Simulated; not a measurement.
# ZnSe: nanowires

This session works out the energy, period and gap of thin wires, starting from ZnSe.

Program: an electronic-structure code. Level of theory: DFT PBE, scalar-relativistic, plane waves, PAW. These are calculated values, not measurements.

3 further runs of the same task are left out: 1 that didn't finish, 2 set aside as unsound or not needed.

## (1) The starting structure

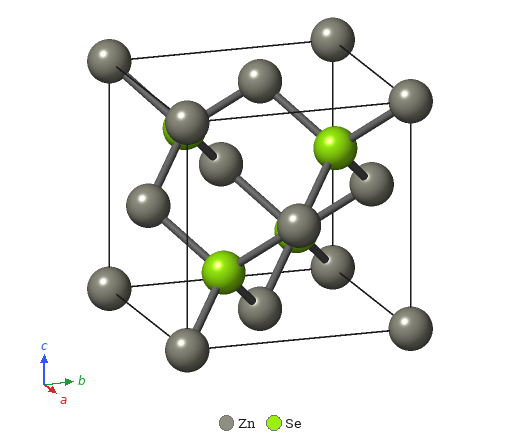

The starting structure, seen slightly off an axis (zinc grey, selenium green). Atoms on the faces are drawn again on the opposite ones. The cell drawn here is the conventional one.

As a file:

```xyz
2
Lattice="0.0000 2.8659 2.8659 2.8659 0.0000 2.8659 2.8659 2.8659 0.0000" Properties=species:S:1:pos:R:3 pbc="T T T"
Zn    0.0000    0.0000    0.0000
Se    1.4330    1.4330    1.4330
```

It is the result of an earlier relaxation at this level (volume 23.54 Å³/atom; gap on the mesh: 1.15 eV).

## (2) Next: the [110] wire, 12 host atoms a period

The wire is cut from the relaxed crystal, periodic along c with vacuum across. Atoms and period relax; energies count from the bulk, -4394.7682 eV an atom.

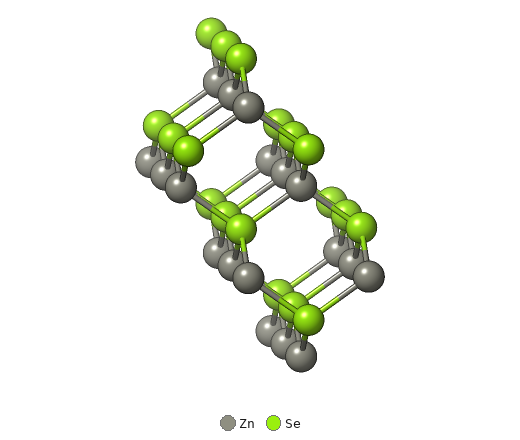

As built, seen nearly along the c axis (zinc grey, selenium green). 1×1×3 cells are drawn, without the box.

## (3) The relaxation run

Pressure and volume refer to the whole cell with its vacuum; only the period along c may change.

Input file input.yaml:

```yaml
crystal:
  lattice:
    - [15.1, 0.0, 0.0]
    - [0.0, 19.3, 0.0]
    - [0.0, 0.0, 4.05302313]
  atoms:
    - { symbol: Zn, position: [0.567103032, 0.5371233179, 0.0], spin: 0.3 }
    - { symbol: Zn, position: [0.567103032, 0.2401367749, 0.0], spin: 0.3 }
    - { symbol: Se, position: [0.567103032, 0.6113699536, 0.5], spin: 0.3 }
    - { symbol: Se, position: [0.567103032, 0.3143834107, 0.5], spin: 0.3 }
    - { symbol: Zn, position: [0.432896968, 0.6856165893, 0.5], spin: 0.3 }
    - { symbol: Zn, position: [0.432896968, 0.3886300464, 0.5], spin: 0.3 }
    - { symbol: Se, position: [0.7013090959, 0.4628766821, 0.0], spin: 0.3 }
    - { symbol: Zn, position: [0.7013090959, 0.3886300464, 0.5], spin: 0.3 }
    - { symbol: Se, position: [0.432896968, 0.7598632251, 0.0], spin: 0.3 }
    - { symbol: Se, position: [0.432896968, 0.4628766821, 0.0], spin: 0.3 }
    - { symbol: Zn, position: [0.2986909041, 0.5371233179, 0.0], spin: 0.3 }
    - { symbol: Se, position: [0.2986909041, 0.6113699536, 0.5], spin: 0.3 }
basis:
  ecutwfc: 420
kpoints:
  mp_grid: { grid: [1, 1, 8] }
hamiltonian:
  xc: pbe
scf:
  occupations: { method: gaussian, width: 0.05 }
output:
  forces: true
  stress: true
  eigenvalues: true
  populations: true
  write_density: true
  write_potential: true
  elf: true
  volumetric_format: npy
magnetization:
  spin_polarized: true
relax:
  adjacent_minimum: "off"
  f_tol: 0.02
  max_steps: 45
  cell: { fix: [a, b, alpha, beta, gamma], stress_tol: 0.03 }
```

On the command line:

```sh
$ dft run input.yaml --threads 4 --pin off --max-ram 11264MiB --backend cpu --events-out ev --progress --plain --runs-dir out
```

Log, shortened:

```text
Warning: RAYON_NUM_THREADS=4 ignored (pool sized by the plan → 4); use --threads N
[...]
Pseudopotentials: kind: paw
Pseudopotential: Zn, paw, valence charge 12, recommended cutoff 420 eV (normal), Zn.paw
Pseudopotential: Se, paw, valence charge 16, recommended cutoff 420 eV (normal), Se.paw
Functional definition: PBE
[...]
Crystal: 12 atoms, lattice volume = 1181.173 Å³
Basis set: ecut = 420 eV, 23063 PW (Γ), exchange–correlation on 216×270×60 points (8 copies of the dense FFT grid, shifted against one another)
Bands: 103, of which v1, the nominal top of the filled ones, is band 84 counted from 1 (83 counted from 0)
Symmetry: 2 space group operations
Space group: Pm (ITA 6), of the structure as read, at distance tolerance 1.1e-4 Å
Magnetic group: BNS 6.18 (UNI 25), of the structure as read, at distance tolerance 1.1e-4 Å
k-points: 5 of 8
[...]
Starting moments: Σ|m| = 3.6 μB on 12 of 12 sites
[...]
SCF iter   1: F=—  HF=-52735.454789 eV  |F-HF|=—  |Δ(HF+E_count)|=         —  Δρ=1.77e-2 (↑1.77e-2 ↓1.47e-2)  dr2=2.73e1  dr2_m=1.77e0  M=0.000 μB ∫|m|=0.153 μB  β_m=0.30  ethr=3.10e-3  ⟨swp⟩=8.4  Hψ=4647  notcnv=0  defer=18
[...]
spin=Collinear: Resta preconditioning applied to the charge; magnetization (m = ρ↑ − ρ↓) channel mixes plain (no charge-response kernel on spin).
[...]
spin=Collinear: LDOS preconditioning applied to the charge; magnetization (m = ρ↑ − ρ↓) channel mixes plain (no charge-response kernel on spin).
[...]
spin-set hold released at iteration 15 (site moments' squared step at or under half its running peak, from the soft ceiling on): the magnetisation degrees of freedom join the quasi-Newton model from the next iteration; the mixer history was flushed
[...]
relax step   1: F+E_penalty+E_count = -52730.46877440 eV  Δ(F+E_penalty+E_count) = +0.000e0 eV  max|allowed force component| = 1.458e0 eV/Å  Δτ_max = 0.0000 Å  P = -0.317 GPa  Ω = 1181.173 Å³  fix = [a, b, alpha, beta, gamma]  reactions: a +0.268, b -0.516 GPa; gamma -0.082 GPa/rad  (27 [...]
Starting moments: Σ|m| = 3.6 μB on 12 of 12 sites; this step starts from the density that it was given
[...]
SCF iter   1: F=—  HF=-52731.298868 eV  |F-HF|=—  |Δ(HF+E_count)|=         —  Δρ=4.78e-3 (↑3.86e-3 ↓4.78e-3)  dr2=1.10e-1  dr2_m=1.85e-1  M=1.794 μB ∫|m|=1.972 μB  β_m=0.30  ethr=6.56e-5  ⟨swp⟩=4.0  Hψ=4798  notcnv=0
[...]
```

## (4) The log goes on: wire along [1 1 0], 12 atoms a period

The log, continued, shortened:

```text
spin=Collinear: Resta preconditioning applied to the charge; magnetization (m = ρ↑ − ρ↓) channel mixes plain (no charge-response kernel on spin).
SCF iter   2: F=—  HF=-52731.319559 eV  |F-HF|=—  |Δ(HF+E_count)|=   2.07e-2  Δρ=3.38e-3 (↑2.70e-3 ↓3.38e-3)  dr2=4.37e-2  dr2_m=9.22e-2  M=1.786 μB ∫|m|=1.958 μB  β_m=0.62  ethr=6.54e-5  ⟨swp⟩=2.0  Hψ=1220  notcnv=0  defer=5
[...]
relax step   2: F+E_penalty+E_count = -52731.35085044 eV  Δ(F+E_penalty+E_count) = -8.821e-1 eV  max|allowed force component| = 7.387e-1 eV/Å  Δτ_max = 0.1947 Å  P = -0.196 GPa  Ω = 1182.109 Å³  energy of the carried Pulay correction = -6.356e-5 eV  fix = [a, b, alpha, beta, gamma]  [...]
relax step  11: F+E_penalty+E_count = -52731.89447443 eV  Δ(F+E_penalty+E_count) = -1.408e-4 eV  max|allowed force component| = 1.103e-2 eV/Å  Δτ_max = 0.0385 Å  P = -0.006 GPa  Ω = 1181.269 Å³  energy of the carried Pulay correction = -6.545e-6 eV  fix = [a, b, alpha, beta, gamma]  [...]
relax step  12: F+E_penalty+E_count = -52731.89454752 eV  Δ(F+E_penalty+E_count) = -7.310e-5 eV  max|allowed force component| = 1.213e-2 eV/Å  Δτ_max = 0.0358 Å  P = -0.007 GPa  Ω = 1181.234 Å³  energy of the carried Pulay correction = -4.187e-6 eV  fix = [a, b, alpha, beta, gamma]  [...]
spin=Collinear: Resta preconditioning applied to the charge; magnetization (m = ρ↑ − ρ↓) channel mixes plain (no charge-response kernel on spin).
[...]
SCF iter   9: F=-52731.894547 eV  HF=-52731.894547 eV  |F-HF|=4.37e-11  |Δ(HF+E_count)|=   6.04e-9  Δρ=1.22e-8 (↑7.79e-9 ↓1.22e-8)  dr2=2.10e-11  dr2_m=1.39e-13  M=1.995 μB ∫|m|=2.163 μB  ethr=1.00e-12  ⟨swp⟩=4.7  Hψ=4685  notcnv=0
[...]
```

## (5) The output, continued: wire along [1 1 0], 12 atoms a period

The log, continued, shortened:

```text
relax step  13: F+E_penalty+E_count = -52731.89454749 eV  Δ(F+E_penalty+E_count) = +3.206e-8 eV  max|allowed force component| = 1.213e-2 eV/Å  Δτ_max = 0.0000 Å  P = -0.006 GPa  Ω = 1181.234 Å³  fix = [a, b, alpha, beta, gamma]  reactions: a -0.002, b -0.015 GPa; gamma -0.002 GPa/rad  [...]
WARN: The output density's exchange-correlation potential varies sharply where the density is thin. Do not read a vacuum level from v_tot or v_xc, or from such a field of the output density. On a cell that repeats whose density bears no net charge and no dipole along the vacuum's axis use [...]
SCF converged after 9 iterations
an eigenvalue changed by more than its tolerance at an iteration that met the thresholds in force, so the SCF went on 2 times, its first undamped step at iteration 8: the last check found none over its tolerance
Magnetization: 1.9955 μB (84.9977 up, 83.0023 down)
Absolute magnetization: 2.1094 μB (∫|ρ↑−ρ↓|, with the PAW one-centre terms)
[...]
    - { symbol: Zn, position: [0.4236871756483838, 0.6738703122555971, 0.49999999999999994] }
    - { symbol: Zn, position: [0.460783464596914, 0.39927215106202996, 0.49999999999999994] }
    - { symbol: Se, position: [0.7111401196887429, 0.46474837637520366, 0.0] }
    - { symbol: Zn, position: [0.671214463064914, 0.4087577283546202, 0.49999999999999994] }
    - { symbol: Se, position: [0.444525920552469, 0.7430466177624261, 0.0] }
    - { symbol: Se, position: [0.42592001072665087, 0.4570425964793572, 0.0] }
    - { symbol: Zn, position: [0.32125082202175875, 0.5553417332944656, 0.0] }
    - { symbol: Se, position: [0.27807910238898303, 0.6087134642447811, 0.49999999999999994] }
--- Löwdin populations: 12 sites ---
  site symbol       q [e]    m [muB]
     0     Zn     10.8139     0.0063
     1     Zn     11.2742     0.5605
     2     Se     16.9453     0.1240
     3     Se     17.0168     0.2412
     4     Zn     10.7818    -0.0001
     5     Zn     10.8124     0.0049
     6     Se     16.9314     0.0771
     7     Zn     10.8431     0.0093
     8     Se     16.5908     0.8464
     9     Se     17.0238     0.0169
    10     Zn     10.8132     0.0003
    11     Se     16.9345     0.0142
  spilling = 0.007255 (of n_electrons = 168.000000)
```

Wall time 16 min (4 threads of Arm Neoverse V1, shared host); peak memory 3.1 GiB.

The steps of the relaxation:

```csv
step,energy from step 1 (eV/cell),largest force component (eV/Å),pressure (GPa),volume (Å³)
1,0.0000,1.4578,-0.32,1181.17
2,-0.8821,0.7387,-0.20,1182.11
3,-1.2770,0.3433,-0.04,1181.22
4,-1.4014,0.1324,-0.02,1181.18
5,-1.4164,0.0830,-0.01,1181.53
6,-1.4207,0.0573,0.00,1181.70
7,-1.4230,0.0325,-0.01,1179.92
8,-1.4249,0.0317,0.00,1180.74
9,-1.4254,0.0095,0.00,1181.14
10,-1.4256,0.0077,0.00,1181.16
11,-1.4257,0.0110,-0.01,1181.27
12,-1.4258,0.0121,-0.01,1181.23
13,-1.4258,0.0121,-0.01,1181.23
```

Step 1 is the start. Step 13 repeats the geometry before on a plane-wave basis chosen anew for that cell, so the energy can jump there without any move; the table keeps such jumps.

| input's cell | before | after | change |
| --- | --- | --- | --- |
| a (Å) | 15.100 | 15.100 | +0.0 % |
| b (Å) | 19.300 | 19.300 | +0.0 % |
| c (Å) | 4.053 | 4.053 | +0.0 % |
| volume (Å³/atom) | 98.43 | 98.44 | +0.0 % |

Largest move: Zn8, 0.60 Å, apart from the change of the cell.

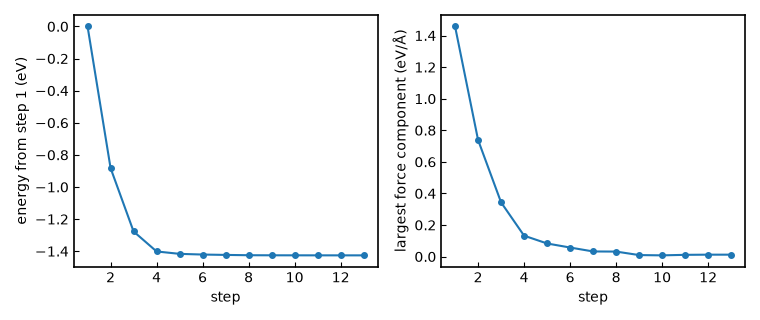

Energy and largest force along the relaxation.

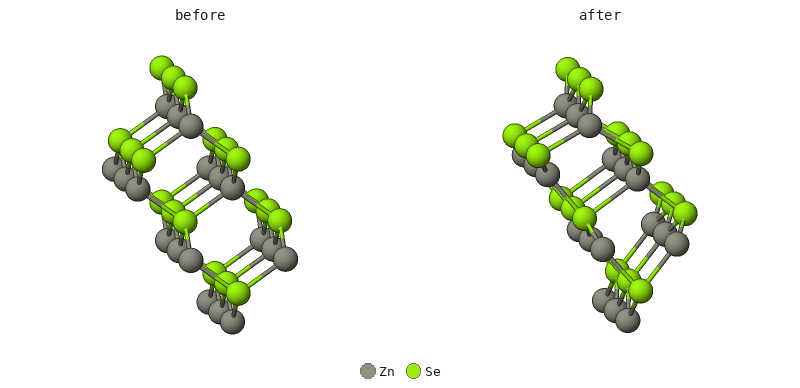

Before and after, at one scale, seen nearly along the c axis. 1×1×3 cells are drawn, without the box.

Per atom:

```csv
atom,moment in the atom's sphere (μB),Löwdin electrons
Zn1,0.01,10.81
Zn2,0.21,11.27
Se3,0.07,16.95
Se4,0.13,17.02
Zn5,0.01,10.78
Zn6,0.01,10.81
Se7,0.04,16.93
Zn8,0.01,10.84
Se9,0.43,16.59
Se10,0.01,17.02
Zn11,0.00,10.81
Se12,0.01,16.93
```

The Löwdin counts miss 1.22 of the 168 electrons, which the atomic orbitals do not span, so they are no charges.

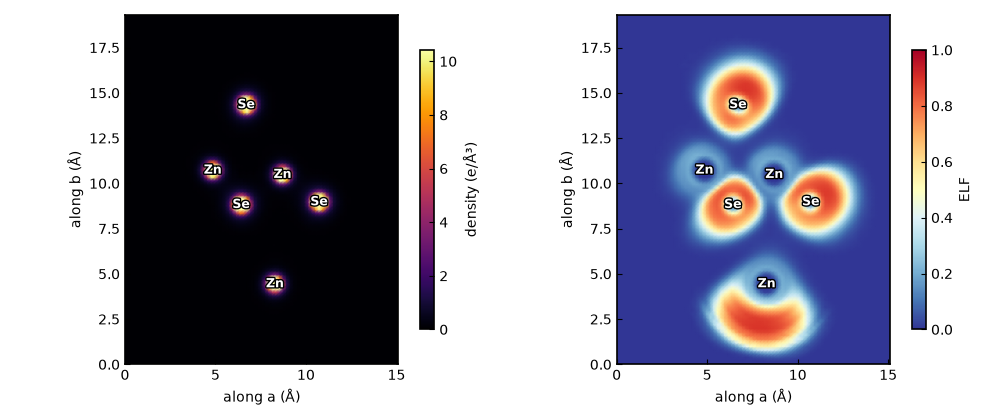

Density (left) and ELF (right) in a lattice plane of the grid's cell (edges 15.10 and 19.30 Å, at 0.000 of the third edge), which holds Zn and Se. Only atoms in the plane are labelled; the density scale stops at 10.43 e/Å³. Both are smooth fields of the valence electrons: close to the nuclei they are not physical.

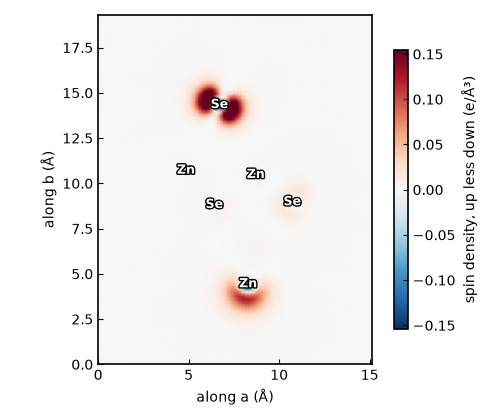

Spin density in a lattice plane of the grid's cell (edges 15.10 and 19.30 Å, at 0.000 of the third edge), which holds Zn and Se.

The highest ELF values outside the cores: 0.89 beside Se, off the lines to its neighbours, 0.9 Å from Se; 0.84 in the shell around Se, 0.9 Å from Se; 0.83 on the Se–Zn line, 0.9 Å from Se.

Derived from the relaxed structure:

```
excess energy (eV per host atom) : 0.444
line energy (eV/Å)               : 1.313
period (Å)                       : 4.053
gap on the mesh (eV)             : 0.15
Fermi level under vacuum (eV)    : 4.98
moment (μB per cell)             : 2.00
```

## (6) Next: the [110] wire, 20 host atoms a period

It is made as the one before and holds 10 Zn, 10 Se.

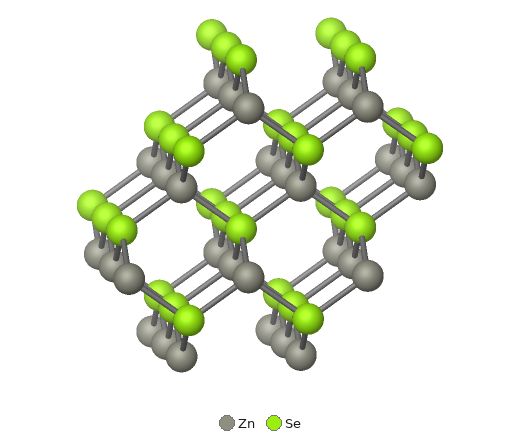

The cell before any run, seen nearly along the c axis (zinc grey, selenium green). 1×1×3 cells are drawn, without the box.

(Continued in part 2 of 2.)
